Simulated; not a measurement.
**Al₁₀C: single-point calculation**

- system: Al₁₀C (slab, 11 atoms in the cell)
- method: DFT, PBEsol, plane waves, PAW, no spin polarisation

The structure derives from a Materials Project entry.

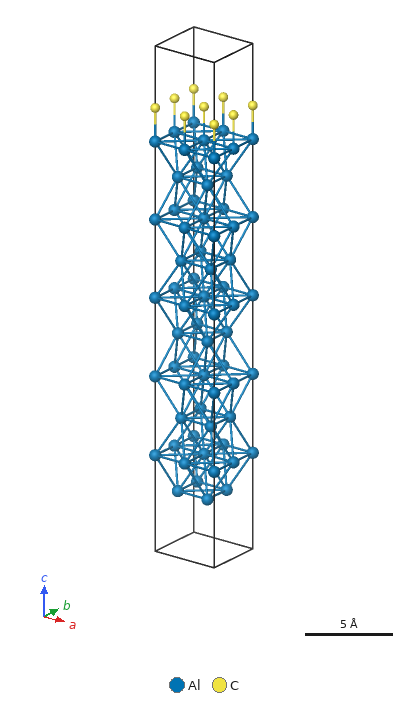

Figure 1. The input geometry (ball-and-stick view of the 2 × 2 repeat of the cell, with the vacuum cut short, seen slightly off an axis).

Input file
```yaml
crystal:
  lattice:
    - [2.8362844918, 0.0, 0.0]
    - [-1.4181422459, 2.4562944222, 0.0]
    - [0.0, 0.0, 39.9748362746]
  atoms:
    - { symbol: Al, position: [0.3333333333, 0.6666666667, 0.2126337664] }
    - { symbol: Al, position: [0.0, 0.0, 0.2709338767] }
    - { symbol: Al, position: [0.6666666667, 0.3333333333, 0.329233987] }
    - { symbol: Al, position: [0.0, 0.0, 0.3875340974] }
    - { symbol: Al, position: [0.3333333333, 0.6666666667, 0.4458342076] }
    - { symbol: Al, position: [0.0, 0.0, 0.5036312171] }
    - { symbol: Al, position: [0.6666666667, 0.3333333333, 0.5616016559] }
    - { symbol: Al, position: [0.0, 0.0, 0.6192263119] }
    - { symbol: Al, position: [0.3333333333, 0.6666666667, 0.676865307] }
    - { symbol: Al, position: [0.0, 0.0, 0.7343980457] }
    - { symbol: C, position: [0.0, 0.0, 0.7842076438] }
basis:
  ecutwfc: 420
kpoints:
  mp_grid: { grid: [12, 12, 1] }
hamiltonian:
  xc: pbesol
scf:
  occupations: { method: gaussian, width: 0.1 }
  convergence: { dr2_threshold: 0.0001 }
  mixing: { algorithm: anderson, beta: 0.05, ndim: 8 }
  n_extra_bands: 16
output:
  forces: true
  eigenvalues: true
efield:
  axis: 3
  dipole_correction: true
  ramp_width: 0.04
```

Run as:
```bash
dft run input.yaml --threads 1 --pin off --max-ram 2560MiB --backend cpu --events-out ev --progress --plain --runs-dir out
```

Log
```
Warning: scf.convergence.dr2_threshold = 1e-4 eV is looser than this run's default, which is 1e-7 eV or tighter. The error in the forces grows as the threshold's square root, so leave the key out unless less accurate forces are enough
scf.n_extra_bands = 16 over 17 filled bands (N_el = 34.0): the run solves 33 bands
Engine: dft, x86_64-unknown-linux-gnu
Pseudopotentials: kind: paw
Pseudopotential: Al, paw, valence charge 3, recommended cutoff 420 eV (normal), Al.paw
Pseudopotential: C, paw, valence charge 4, recommended cutoff 420 eV (normal), C.paw
Functional definition: PBEsol
  exchange = pbesol_x
  correlation = pbesol_c
Crystal: 11 atoms, lattice volume = 278.495 Å³
Basis set: ecut = 420 eV, 5473 PW (Γ), exchange–correlation on 40×40×540 points (8 copies of the dense FFT grid, shifted against one another)
Bands: 33, of which v1, the nominal top of the filled ones, is band 17 counted from 1 (16 counted from 0)
Symmetry: 6 space group operations
Space group: P3m1 (ITA 156), of the structure as read, at distance tolerance 6.5e-5 Å
k-points: 19 of 144 (time reversal used)
Non-local potential: Al, projectors of the file, l = 0: 2, l = 1: 2, l = 2: 1
Non-local potential: C, projectors of the file, l = 0: 2, l = 1: 2, l = 2: 1
PAW form: soft (Blöchl's): semilocal exchange-correlation on the pseudo side does not see the compensation charge
PAW frozen core: Al, regenerated for the run's functional, and the local potential with it (the file was generated under x = pbe(κ = 0.804, μ = 0.2195149727645171), c = pbe(β = 0.06672455060314922))
PAW frozen core: C, regenerated for the run's functional, and the local potential with it (the file was generated under x = pbe(κ = 0.804, μ = 0.2195149727645171), c = pbe(β = 0.06672455060314922))
PAW one-centre angular grid: Al, 110 points (default); XC on 64 Gauss nodes
PAW one-centre angular grid: C, 110 points (default); XC on 64 Gauss nodes
Initial density: superposition of atomic densities (neutral atoms: chi_scale 0, normalization atom), corrected by the library's trained network
Initial wavefunctions: pseudopotential atomic-orbital guess
Functional: x = pbesol(κ = 0.804, μ = 0.12345679012345678), c = pbesol(β = 0.046)
SCF iter   1: F=—  HF=-5486.393206 eV  |F-HF|=—  |Δ(HF+E_count)|=         —  Δρ=1.56e-2  dr2=1.97e1  ethr=1.77e-3  p=-0.137 e·Å  D=-8.87e-2 V/Å  ΔV_dip=3.55 eV  dr2_dipole=1.46e1  V_vac-E_F(+/−)=7.57/4.02 eV  ⟨swp⟩=10.1  Hψ=4472  notcnv=0  defer=23
efield: sawtooth ramp at fractional position 0.9784 (placed from the atoms, in the widest stretch of the axis that holds none; the zero of the levels goes with the place), width 0.0400; the density the first Hamiltonian is built on has a dipole p = -0.137 e·Å; the dipole correction subtracts the counter field D = -8.87e-2 V/Å, which shifts the + side's vacuum level by +3.55 eV against the − side's; the planar-averaged density in the ramp window peaks in size at 2.8e-5 e/Å³
preconditioner: auto → LDOS  [metal: Δε(μ)=0.036 eV  Ē_g=7.768 eV  σ=0.100 eV  W_gap=0.20  n_scr=24 (ndim 8)  ℏωp=13.0 eV  f_vac=0.331  D(μ)=4.90/eV (n_scr^D=22)  β=0.05 kept]
SCF iter   2: F=—  HF=-5486.371732 eV  |F-HF|=—  |Δ(HF+E_count)|=   2.15e-2  Δρ=1.48e-2  dr2=1.77e1  ethr=1.77e-3  p=-0.136 e·Å  D=-8.82e-2 V/Å  ΔV_dip=3.53 eV  dr2_dipole=1.31e1  V_vac-E_F(+/−)=7.55/4.03 eV  ⟨swp⟩=1.0  Hψ=779  notcnv=0  defer=23  κ⁻¹=1.0e0(r=1)
SCF iter   3: F=—  HF=-5486.192765 eV  |F-HF|=—  |Δ(HF+E_count)|=   1.79e-1  Δρ=2.83e-3  dr2=1.97e-1  ethr=1.77e-3  p=-0.123 e·Å  D=-7.97e-2 V/Å  ΔV_dip=3.19 eV  dr2_dipole=1.40e-1  V_vac-E_F(+/−)=7.24/4.06 eV  ⟨swp⟩=2.2  Hψ=628  notcnv=0  defer=23  κ⁻¹=1.8e-6(r=2)
SCF iter   4: F=—  HF=-5486.194918 eV  |F-HF|=—  |Δ(HF+E_count)|=   2.15e-3  Δρ=2.83e-3  dr2=1.78e-1  ethr=5.79e-4  p=-0.123 e·Å  D=-7.97e-2 V/Å  ΔV_dip=3.19 eV  dr2_dipole=1.10e-1  V_vac-E_F(+/−)=7.24/4.06 eV  ⟨swp⟩=1.1  Hψ=683  notcnv=0  defer=56  κ⁻¹=8.3e-7(r=3)
SCF iter   5: F=—  HF=-5486.196259 eV  |F-HF|=—  |Δ(HF+E_count)|=   1.34e-3  Δρ=3.20e-3  dr2=1.16e-1  ethr=5.24e-4  p=-0.122 e·Å  D=-7.90e-2 V/Å  ΔV_dip=3.16 eV  dr2_dipole=7.79e-3  V_vac-E_F(+/−)=7.22/4.06 eV  ⟨swp⟩=1.0  Hψ=477  notcnv=0  defer=56  κ⁻¹=5.7e-7(r=4)
SCF iter   6: F=—  HF=-5486.196126 eV  |F-HF|=—  |Δ(HF+E_count)|=   1.34e-4  Δρ=3.04e-3  dr2=6.86e-2  ethr=3.41e-4  p=-0.121 e·Å  D=-7.84e-2 V/Å  ΔV_dip=3.13 eV  dr2_dipole=2.05e-2  V_vac-E_F(+/−)=7.21/4.07 eV  ⟨swp⟩=1.1  Hψ=478  notcnv=0  defer=56  κ⁻¹=6.6e-8(r=5)
SCF iter   7: F=—  HF=-5486.198749 eV  |F-HF|=—  |Δ(HF+E_count)|=   2.62e-3  Δρ=3.13e-3  dr2=9.35e-2  ethr=2.02e-4  p=-0.122 e·Å  D=-7.92e-2 V/Å  ΔV_dip=3.17 eV  dr2_dipole=2.94e-3  V_vac-E_F(+/−)=7.25/4.08 eV  ⟨swp⟩=2.0  Hψ=663  notcnv=0  defer=90  κ⁻¹=6.1e-8(r=6)
SCF iter   8: F=—  HF=-5486.192159 eV  |F-HF|=—  |Δ(HF+E_count)|=   6.59e-3  Δρ=1.22e-3  dr2=7.99e-2  ethr=2.02e-4  p=-0.124 e·Å  D=-8.08e-2 V/Å  ΔV_dip=3.23 eV  dr2_dipole=6.69e-2  V_vac-E_F(+/−)=7.30/4.07 eV  ⟨swp⟩=2.4  Hψ=972  notcnv=0  defer=77  κ⁻¹=3.0e-8(r=7)
SCF iter   9: F=—  HF=-5486.191905 eV  |F-HF|=—  |Δ(HF+E_count)|=   2.54e-4  Δρ=1.17e-3  dr2=6.39e-2  ethr=2.02e-4  p=-0.124 e·Å  D=-8.07e-2 V/Å  ΔV_dip=3.23 eV  dr2_dipole=5.26e-2  V_vac-E_F(+/−)=7.29/4.07 eV  ⟨swp⟩=1.0  Hψ=564  notcnv=0  defer=75  κ⁻¹=7.6e-8(r=7)
SCF iter  10: F=—  HF=-5486.191827 eV  |F-HF|=—  |Δ(HF+E_count)|=   7.75e-5  Δρ=1.26e-3  dr2=5.26e-2  ethr=1.88e-4  p=-0.124 e·Å  D=-8.05e-2 V/Å  ΔV_dip=3.22 eV  dr2_dipole=3.33e-2  V_vac-E_F(+/−)=7.29/4.07 eV  ⟨swp⟩=1.0  Hψ=479  notcnv=0  defer=75  κ⁻¹=2.6e-6(r=7)
SCF iter  11: F=—  HF=-5486.190700 eV  |F-HF|=—  |Δ(HF+E_count)|=   1.13e-3  Δρ=7.06e-4  dr2=2.35e-3  ethr=1.55e-4  p=-0.124 e·Å  D=-8.06e-2 V/Å  ΔV_dip=3.22 eV  dr2_dipole=4.98e-4  V_vac-E_F(+/−)=7.29/4.07 eV  ⟨swp⟩=1.1  Hψ=480  notcnv=0  defer=75  κ⁻¹=1.4e-6(r=7)
SCF iter  12: F=—  HF=-5486.190895 eV  |F-HF|=—  |Δ(HF+E_count)|=   1.95e-4  Δρ=3.04e-4  dr2=2.25e-3  ethr=6.91e-6  p=-0.127 e·Å  D=-8.23e-2 V/Å  ΔV_dip=3.29 eV  dr2_dipole=2.12e-3  V_vac-E_F(+/−)=7.36/4.07 eV  ⟨swp⟩=2.1  Hψ=824  notcnv=0  defer=76  κ⁻¹=8.5e-7(r=7)
SCF iter  13: F=—  HF=-5486.190943 eV  |F-HF|=—  |Δ(HF+E_count)|=   4.86e-5  Δρ=2.61e-4  dr2=1.56e-3  ethr=6.62e-6  p=-0.127 e·Å  D=-8.22e-2 V/Å  ΔV_dip=3.29 eV  dr2_dipole=1.53e-3  V_vac-E_F(+/−)=7.36/4.07 eV  ⟨swp⟩=1.0  Hψ=533  notcnv=0  defer=75  κ⁻¹=1.1e-6(r=7)
SCF iter  14: F=-5486.190999 eV  HF=-5486.191019 eV  |F-HF|=2.03e-5  |Δ(HF+E_count)|=   7.61e-5  Δρ=8.43e-5  dr2=2.93e-5  ethr=2.94e-7  p=-0.126 e·Å  D=-8.16e-2 V/Å  ΔV_dip=3.26 eV  dr2_dipole=7.11e-6  V_vac-E_F(+/−)=7.33/4.07 eV  ⟨swp⟩=26.0  Hψ=5268  notcnv=0
SCF 1 converged in 14 iterations: F = -5486.190999 eV  dr2 = 2.93e-5
  greatest PAW one-centre occupation: 0.749 electrons in one spin orbital (limit 2), on the C atom at site 10 (counted from 0), in its partial waves of l = 0
```

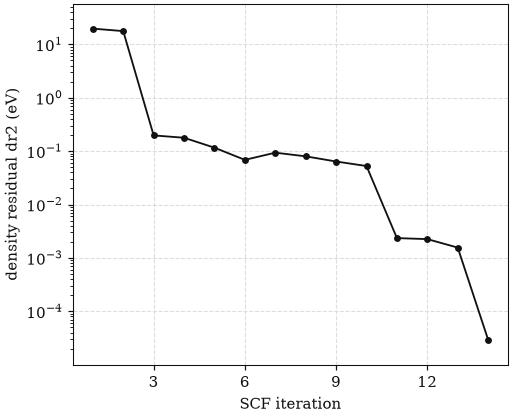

Figure 2. Convergence of the self-consistent field: density residual dr2 against the SCF iteration. The residual falls almost steadily, with no more than small rises.

```
SCF converged after 14 iterations
Stability not checked: this state was not tested for a lower state beside it, because the mixer in use, unlike msr1, does not test its closes by its own steps (another_mixer; see scf.mixing.algorithm and scf.lower_state_search)
Free energy (F): -5486.190999 eV
Harris-Foulkes:  -5486.191019 eV  (|F-HF|=2.03e-5)
Internal energy: -5486.169145 eV  (E = F + TS)
E sigma→0 (E₀):  -5486.180072 eV
Entropy (-TS):   -0.021854 eV (-1.987 meV/atom)
Fermi energy:    2.675958 eV
Dipole field:    D = -0.078543 V/Å  (p = -0.120883 e·Å, saw-weighted, corrected)
Work function:   Φ+ = 7.2690 eV   Φ− = 4.1292 eV
Levels:          The Fermi level and band energies are counted from a zero that moves with the ramp; work functions are not
--- Per-component energies (eV) ---
  E_band       = -59.885817
  E_kinetic    = 301.755476
  E_local      = -12649.945228  (includes V_loc(G=0)·N_el)
  E_nonlocal   = 133.402159
  E_hartree    = 6269.211090
  E_xc         = -436.816867
  E_vxc        = -344.245332  (∫ρ·V_xc dr)
  E_paw        = -4640.768063  (= ΣΔE_a)
  E_vpaw       = -40.637616  (= ΣTr[D̂ρ^β])
  E_aug_tail   = -0.000024  (compensation charges beyond the density's cutoff)
  E_efield     = 0.004747  (sawtooth field / dipole correction)
  E_vefield    = 1.316276  (∫n·V_field dr)
  E_ewald      = 5536.775075
  E_core_change = 0.212491  (= ΣΔE_core)
  E_smearing   = -0.021854  (= −TS)
  E_closure    = -0.000000  (closes the sum)
  Σ components = -5486.190999   (vs F -5486.190999, Δ=0.00e0)
--- Forces (eV/Å), atoms counted from 1 ---
  atom   1  Al    -0.00000000     0.00000000     0.02286654
  atom   2  Al     0.00000000    -0.00000000     0.05011978
  atom   3  Al     0.00000000    -0.00000000     0.00547476
  atom   4  Al    -0.00000000     0.00000000    -0.02246127
  atom   5  Al     0.00000000     0.00000000    -0.05426497
  atom   6  Al    -0.00000000     0.00000000    -0.00257063
  atom   7  Al     0.00000000    -0.00000000     0.00020451
  atom   8  Al     0.00000000    -0.00000000     0.00166899
  atom   9  Al     0.00000000     0.00000000    -0.00022456
  atom  10  Al     0.00000000    -0.00000000    -0.00350457
  atom  11  C      0.00000000    -0.00000000     0.00089829
  max |Σ_I F_I| component: 1.79e-3 eV/Å
--- Band table (eV; the first three rows and the last of 19) ---
  k-point 0: bands = ["-8.7766", "-8.5029", "-8.2696", "-7.9313", "-7.4611", "-6.8793", "-6.1685", "-5.3610", "-4.4327", "-3.4135", "-2.2419", "-1.2110", "-0.0190", "1.1467", "2.3585", "3.6798", "5.0613", "5.9870", "5.9870", "6.2649", "7.0828", "7.9690", "8.8693", "9.8669", "9.9385", "11.0380", "11.5361", "12.6343", "13.3926", "13.5205", "13.5205", "13.6811", "13.6811"]
  k-point 1: bands = ["-8.6335", "-8.3355", "-8.1027", "-7.7653", "-7.2955", "-6.7141", "-6.0039", "-5.1972", "-4.2699", "-3.2518", "-2.0801", "-1.0575", "0.1309", "1.2882", "2.4926", "3.8066", "5.1497", "5.6147", "5.8896", "6.4303", "7.2371", "8.1168", "9.0023", "10.0166", "10.0483", "10.8905", "10.9684", "11.1484", "11.4517", "11.6539", "11.7920", "12.0179", "12.1789"]
  k-point 2: bands = ["-8.2165", "-7.8331", "-7.6024", "-7.2678", "-6.7994", "-6.2198", "-5.5113", "-4.7075", "-3.7831", "-2.7686", "-1.5983", "-0.6004", "0.5741", "1.6988", "2.8633", "4.0397", "4.6213", "5.6352", "5.6597", "6.8118", "7.4748", "7.8530", "8.0207", "8.2266", "8.4806", "8.7948", "9.1540", "9.4962", "9.8106", "10.3582", "10.4942", "10.6460", "10.7218"]
  k-point 18: bands = ["-5.1317", "-0.7128", "-0.5831", "-0.5769", "-0.5179", "-0.3993", "-0.3862", "-0.2545", "-0.1411", "-0.1361", "0.0663", "0.1827", "0.2339", "0.4899", "0.5496", "0.6101", "1.4091", "1.4665", "1.7765", "1.8778", "1.8855", "2.3064", "2.3107", "2.3717", "2.9053", "3.5652", "3.6799", "3.8311", "4.5308", "4.5381", "4.6183", "5.6155", "5.6615"]
```

Key numbers

| quantity | value |
| --- | --- |
| outcome | converged |
| electrons treated | 34 |
| free energy | −5486.1910 eV |
| Fermi energy | 2.676 eV |
| gap on the k-point mesh | none (metallic) |
| largest force (length of the vector) | 0.054 eV/Å |
| hardware | 1 thread of Intel Xeon (Granite Rapids), 32 GiB of memory available, shared host |
| wall time | 12 s |
| peak memory | 0.51 GiB |

Settings chosen away from the usual ones: scf.convergence.dr2_threshold set to 0.0001; scf.mixing.algorithm set to anderson; scf.mixing.beta set to 0.05; scf.mixing.ndim set to 8; scf.n_extra_bands set to 16. These settings are looser than, or depart from, a standard set-up, so the numbers are not reference values for this system. Notes on the run: the SCF threshold is loose for the printed forces.
